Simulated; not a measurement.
**What a change does: single-point calculation on ScAl₃**

System: ScAl₃ (Amm2, 4 atoms in the cell).
Method of run 1: DFT r2SCAN, scalar-relativistic, plane waves, PAW, no spin polarisation.

The structure derives from a Materials Project entry. Text and figures count atoms from 1; the logs count them from 0 in places.

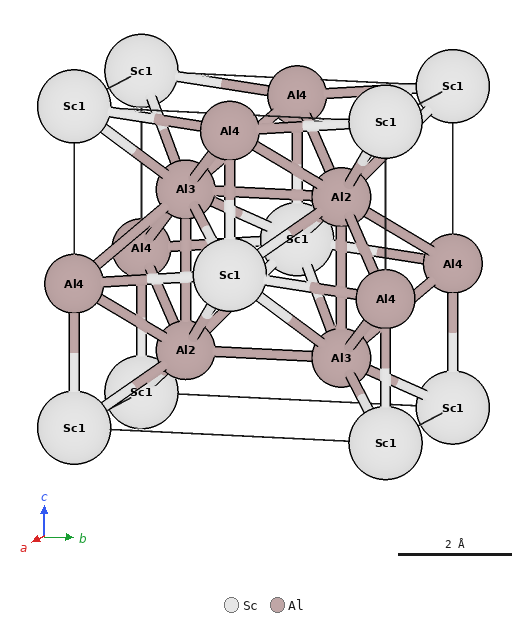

The structure as given in the input (ball-and-stick view of the cell 2 times as large as that of the calculation, set on its symmetry axes, seen slightly off an axis; atoms are numbered from 1 in the order of the input). An atom can appear more than once, as a periodic image.

### Input file, run 1
```yaml
crystal:
  lattice:
    - [4.0855365686, 0.0, 0.0]
    - [0.0, 4.0855365686, 0.0]
    - [0.0, 0.0, 4.0855365686]
  atoms:
    - { symbol: Sc, position: [0.0, 0.0, 0.0] }
    - { symbol: Al, position: [0.4480773135, -0.0519226865, 0.5] }
    - { symbol: Al, position: [-0.0519226865, 0.4480773135, 0.5] }
    - { symbol: Al, position: [0.4480773135, 0.4480773135, 0.0] }
basis:
  ecutwfc: 500
kpoints:
  mp_grid: { grid: [12, 12, 12] }
hamiltonian:
  xc: r2scan
scf:
  occupations: { method: gaussian, width: 0.15 }
output:
  forces: true
  stress: true
  eigenvalues: true
```

Command:
```bash
dft run input.yaml --threads 1 --pin off --max-ram 2560MiB --backend cpu --events-out ev --progress --plain --runs-dir out
```

Hardware: 1 thread of Intel Xeon @ 2.50GHz (Skylake/Cascade Lake), 189 GiB of memory available, shared host.

### Output, shortened to warnings, some set-up lines, iterations and results (run 1)
```
Basis set: ecut = 500 eV, 1743 PW (Γ), exchange–correlation on 120×120×120 points (64 copies of the dense FFT grid, shifted against one another)
Symmetry: 4 space group operations
k-points: 301 of 1728 (time reversal used)
Initial density: superposition of atomic densities (neutral atoms: chi_scale 0, normalization atom), corrected by the library's trained network
[...]
SCF iter   1: F=—  HF=-3763.220213 eV  |F-HF|=—  |Δ(HF+E_count)|=         —  Δρ=6.41e-3  dr2=2.65e-2  dr2_τ=2.39e-2  ethr=1.77e-3  ⟨swp⟩=5.2  Hψ=24747  notcnv=0
SCF iter   2: F=—  HF=-3763.291299 eV  |F-HF|=—  |Δ(HF+E_count)|=   7.11e-2  Δρ=3.13e-3  dr2=7.52e-3  dr2_τ=2.39e-4  ethr=1.32e-4  ⟨swp⟩=2.0  Hψ=10537  notcnv=0  defer=3
SCF iter   3: F=—  HF=-3763.290397 eV  |F-HF|=—  |Δ(HF+E_count)|=   9.01e-4  Δρ=1.07e-3  dr2=1.12e-3  dr2_τ=3.11e-5  ethr=3.76e-5  ⟨swp⟩=2.1  Hψ=6936  notcnv=0  defer=3
SCF iter   4: F=—  HF=-3763.290212 eV  |F-HF|=—  |Δ(HF+E_count)|=   1.85e-4  Δρ=1.78e-4  dr2=3.00e-5  dr2_τ=4.99e-7  ethr=5.59e-6  ⟨swp⟩=2.6  Hψ=6937  notcnv=0  defer=3
SCF iter   5: F=—  HF=-3763.290218 eV  |F-HF|=—  |Δ(HF+E_count)|=   6.04e-6  Δρ=3.39e-5  dr2=7.28e-7  dr2_τ=3.02e-8  ethr=1.50e-7  ⟨swp⟩=2.0  Hψ=6023  notcnv=0  defer=3
SCF iter   6: F=—  HF=-3763.290219 eV  |F-HF|=—  |Δ(HF+E_count)|=   1.21e-6  Δρ=1.26e-5  dr2=1.62e-7  dr2_τ=3.37e-9  ethr=5.00e-10  ⟨swp⟩=5.7  Hψ=20529  notcnv=0
SCF iter   7: F=-3763.290219 eV  HF=-3763.290219 eV  |F-HF|=3.89e-8  |Δ(HF+E_count)|=   1.98e-7  Δρ=4.72e-6  dr2=1.75e-8  dr2_τ=5.82e-10  ethr=5.00e-10  ⟨swp⟩=4.8  Hψ=16576  …
SCF 1 converged in 7 iterations: F = -3763.290219 eV  dr2 = 1.75e-8
SCF converged after 7 iterations
Free energy (F): -3763.290219 eV
Harris-Foulkes:  -3763.290219 eV  (|F-HF|=3.89e-8)
Internal energy: -3763.276305 eV  (E = F + TS)
E sigma→0 (E₀):  -3763.283262 eV
Entropy (-TS):   -0.013914 eV (-3.479 meV/atom)
Fermi energy:    9.298657 eV
--- Per-component energies (eV) ---
  E_band       = -137.936142
  E_kinetic    = 334.934126
  E_local      = -1010.061725  (includes V_loc(G=0)·N_el)
  E_nonlocal   = 112.477186
  E_hartree    = 391.399215
  E_xc         = -212.215387
  E_vxc        = -237.414449  (∫ρ·V_xc dr)
  E_paw        = -2384.634886  (= ΣΔE_a)
  E_vpaw       = -133.547342  (= ΣTr[D̂ρ^β])
  E_aug_tail   = 0.000003  (compensation charges beyond the density's cutoff)
  E_vtau       = 12.877851  (kinetic-family band-sum trace: ∫τ·v_τ [+ j·A + Jᵃ·Aᵃ] dr)
  E_ewald      = -994.756021
  E_core_change = -0.418816  (= ΣΔE_core)
  E_smearing   = -0.013914  (= −TS)
  E_closure    = 0.000000  (closes the sum)
  Σ components = -3763.290219   (vs F -3763.290219, Δ=0.00e0)
--- Forces (eV/Å), atoms counted from 1 ---
  atom   1  Sc    -2.33192479    -2.33192479     0.00000000
  atom   2  Al     0.97075049     0.21557326     0.00000000
  atom   3  Al     0.21557326     0.97075049     0.00000000
  atom   4  Al     1.14557420     1.14557420     0.00000000
  max |Σ_I F_I| component: 2.68e-5 eV/Å
--- Stress (GPa, compression-positive) ---
        2.488908       1.697298       0.000000
        1.697298       2.488908       0.000000
        0.000000       0.000000       2.226071
  P = ⅓ Tr σ = 2.4013 GPa (24.013 kbar)
```

For run 2 the input was changed thus:
```diff
-    - { symbol: Al, position: [0.4480773135, -0.0519226865, 0.5] }
-    - { symbol: Al, position: [-0.0519226865, 0.4480773135, 0.5] }
-    - { symbol: Al, position: [0.4480773135, 0.4480773135, 0.0] }
+    - { symbol: Al, position: [0.4740386568, -0.0259613432, 0.5] }
+    - { symbol: Al, position: [-0.0259613432, 0.4740386568, 0.5] }
+    - { symbol: Al, position: [0.4740386568, 0.4740386568, 0.0] }
+  write_density: true
+  write_potential: true
+  elf: true
+  volumetric_format: npy
```

Predict how the results change.

With the same functional and potentials, run 2 lies 91.3 meV per atom lower. The pressure goes from 2.40 to 0.63 GPa. The largest force goes from 3.298 to 1.597 eV/Å. The number of SCF iterations is the same.

### Output, shortened to warnings, some set-up lines, iterations and results (run 2)
```
Basis set: ecut = 500 eV, 1743 PW (Γ), exchange–correlation on 120×120×120 points (64 copies of the dense FFT grid, shifted against one another)
Symmetry: 4 space group operations
k-points: 301 of 1728 (time reversal used)
Initial density: superposition of atomic densities (neutral atoms: chi_scale 0, normalization atom), corrected by the library's trained network
[...]
SCF iter   1: F=—  HF=-3763.587662 eV  |F-HF|=—  |Δ(HF+E_count)|=         —  Δρ=6.24e-3  dr2=2.41e-2  dr2_τ=2.26e-2  ethr=1.77e-3  ⟨swp⟩=5.2  Hψ=24680  notcnv=0
SCF iter   2: F=—  HF=-3763.656755 eV  |F-HF|=—  |Δ(HF+E_count)|=   6.91e-2  Δρ=3.13e-3  dr2=7.54e-3  dr2_τ=2.03e-4  ethr=1.21e-4  ⟨swp⟩=2.0  Hψ=10535  notcnv=0  defer=4
SCF iter   3: F=—  HF=-3763.655557 eV  |F-HF|=—  |Δ(HF+E_count)|=   1.20e-3  Δρ=1.00e-3  dr2=9.95e-4  dr2_τ=3.01e-5  ethr=3.77e-5  ⟨swp⟩=2.1  Hψ=6935  notcnv=0  defer=4
SCF iter   4: F=—  HF=-3763.655370 eV  |F-HF|=—  |Δ(HF+E_count)|=   1.87e-4  Δρ=1.69e-4  dr2=2.56e-5  dr2_τ=4.37e-7  ethr=4.98e-6  ⟨swp⟩=2.9  Hψ=7258  notcnv=0  defer=4
SCF iter   5: F=—  HF=-3763.655376 eV  |F-HF|=—  |Δ(HF+E_count)|=   5.60e-6  Δρ=3.09e-5  dr2=6.29e-7  dr2_τ=3.17e-8  ethr=1.28e-7  ⟨swp⟩=2.0  Hψ=6021  notcnv=0  defer=4
SCF iter   6: F=—  HF=-3763.655377 eV  |F-HF|=—  |Δ(HF+E_count)|=   1.12e-6  Δρ=1.18e-5  dr2=1.29e-7  dr2_τ=3.33e-9  ethr=5.00e-10  ⟨swp⟩=9.5  Hψ=29263  notcnv=0
SCF iter   7: F=-3763.655377 eV  HF=-3763.655377 eV  |F-HF|=3.60e-8  |Δ(HF+E_count)|=   1.83e-7  Δρ=4.47e-6  dr2=1.84e-8  dr2_τ=1.88e-10  ethr=5.00e-10  ⟨swp⟩=7.9  Hψ=25063  …
SCF 1 converged in 7 iterations: F = -3763.655377 eV  dr2 = 1.84e-8
SCF converged after 7 iterations
Free energy (F): -3763.655377 eV
Harris-Foulkes:  -3763.655377 eV  (|F-HF|=3.60e-8)
Internal energy: -3763.641790 eV  (E = F + TS)
E sigma→0 (E₀):  -3763.648584 eV
Entropy (-TS):   -0.013587 eV (-3.397 meV/atom)
Fermi energy:    9.322642 eV
--- Per-component energies (eV) ---
  E_band       = -138.061568
  E_kinetic    = 334.265000
  E_local      = -1003.689913  (includes V_loc(G=0)·N_el)
  E_nonlocal   = 111.899502
  E_hartree    = 388.547155
  E_xc         = -212.101699
  E_vxc        = -237.203657  (∫ρ·V_xc dr)
  E_paw        = -2384.422473  (= ΣΔE_a)
  E_vpaw       = -133.256626  (= ΣTr[D̂ρ^β])
  E_aug_tail   = 0.000003  (compensation charges beyond the density's cutoff)
  E_vtau       = 12.831365  (kinetic-family band-sum trace: ∫τ·v_τ [+ j·A + Jᵃ·Aᵃ] dr)
  E_ewald      = -997.720550
  E_core_change = -0.418816  (= ΣΔE_core)
  E_smearing   = -0.013587  (= −TS)
  E_closure    = 0.000000  (closes the sum)
  Σ components = -3763.655377   (vs F -3763.655377, Δ=0.00e0)
--- Forces (eV/Å), atoms counted from 1 ---
  atom   1  Sc    -1.12940643    -1.12940643     0.00000000
  atom   2  Al     0.49463438     0.11852542     0.00000000
  atom   3  Al     0.11852542     0.49463438     0.00000000
  atom   4  Al     0.51623278     0.51623278     0.00000000
  max |Σ_I F_I| component: 1.39e-5 eV/Å
--- Stress (GPa, compression-positive) ---
        0.649314       0.411154       0.000000
        0.411154       0.649314       0.000000
        0.000000       0.000000       0.600935
  P = ⅓ Tr σ = 0.6332 GPa (6.332 kbar)
```

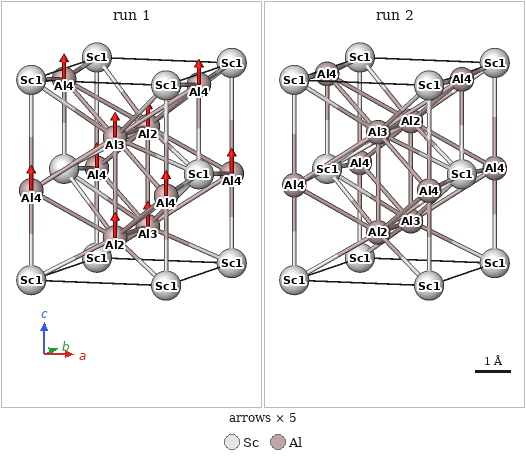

The two input geometries at one scale (ball-and-stick view of the cell 2 times as large as that of the calculation, set on its symmetry axes, seen slightly off an axis). The red arrows on the first give the shifts of the atoms relative to the cell, magnified 5 times. The largest moves, 0.15 Å, are those of Al2, Al3 and Al4. Sc stays in place. The cell doesn't change. Among the contacts that change: Sc1–Al4 3.189 → 3.039 Å, Sc1–Al2 3.050 → 2.967 Å.

### The two runs side by side

```csv
quantity,run 1,run 2
outcome,converged,converged
free energy per atom (eV),−940.8226,−940.9138
"energy per atom, smearing taken to zero (eV)",−940.8208,−940.9121
gap on the mesh (eV),0.00,0.00
pressure (GPa),2.40,0.63
largest force (eV/Å),3.298,1.597
SCF iterations,7,7
irreducible k-points,301,301
plane waves at Γ,1743,1743
wall time (shared host),2 min,2.7 min
```
